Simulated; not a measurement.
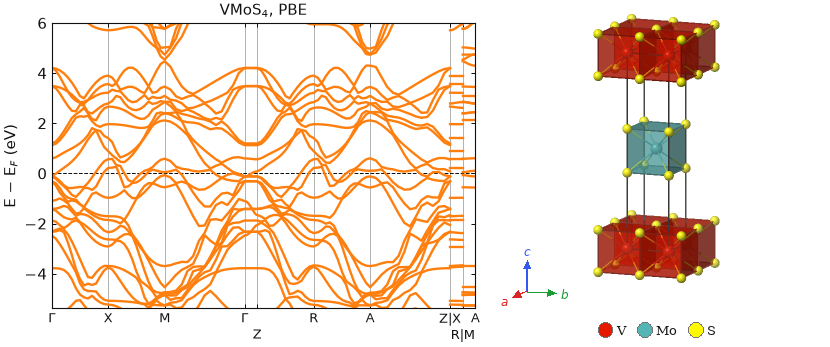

What does this figure show?

Band structure of VMoS4, space group P4/mmm, 6 atoms in the cell, beside the structure. Method: DFT PBE, scalar-relativistic, plane waves, PAW, no spin polarisation, 12×12×4 k mesh, 420 eV cutoff, Gaussian smearing of 0.1 eV. Energies are counted from the Fermi level.

A metal: 3 bands cross the Fermi level along this path. At M the nearest levels lie 0.07 eV below and 0.05 eV above the Fermi level.

The run has no spin polarisation, so a magnetic state may lie lower. The structure is an invented one, so it need not be a known or stable phase.

Time and hardware: the PBE single point behind this took 2.8 min of wall time on one thread of Intel Xeon at 2.5 GHz (Skylake/Cascade Lake). Shared host; development build.
